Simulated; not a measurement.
# Relaxation around Sn on the Ga site in GaP

Sn on the Ga site in GaP, a crystal with space group F4̄3m: neutral, in a supercell of 54 atoms whose total spin moment was set to 1 μB. The atoms were relaxed with r²SCAN.

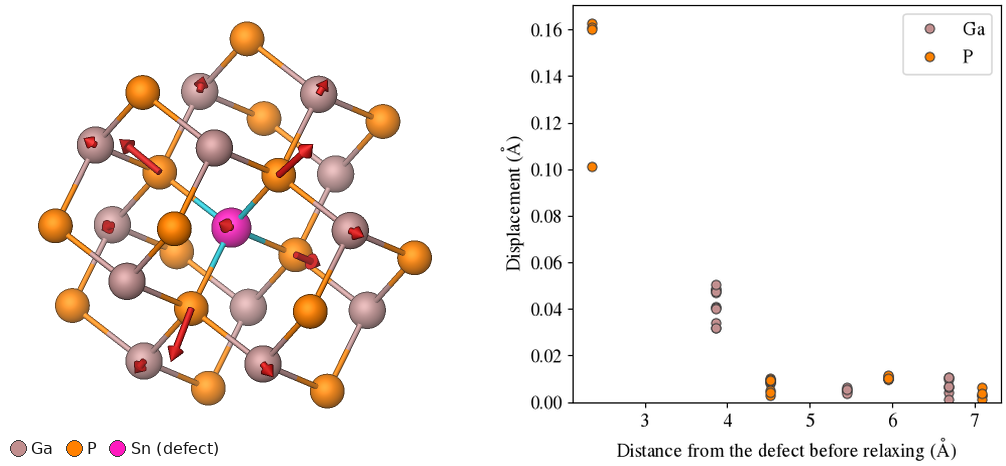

Left: the surroundings of the defect before relaxing, with arrows 9 times as long as the displacements. Right: how far each other atom moves.

The nearest neighbours of the Sn atom are four P. Their distance from it grows from 2.36 to 2.51 Å on average. The largest displacement of another atom is 0.16 Å; beyond 5.8 Å, half the shortest distance between a defect and its periodic image, no atom moves by more than 0.02 Å.

Cost of the run (relaxation of atoms, r2SCAN, spin-polarised, Ga26SnP27, 54 atoms, k-mesh 2×2×2, cutoff 500 eV): 24 min of wall time on 4 threads of Arm Neoverse V1, shared host.
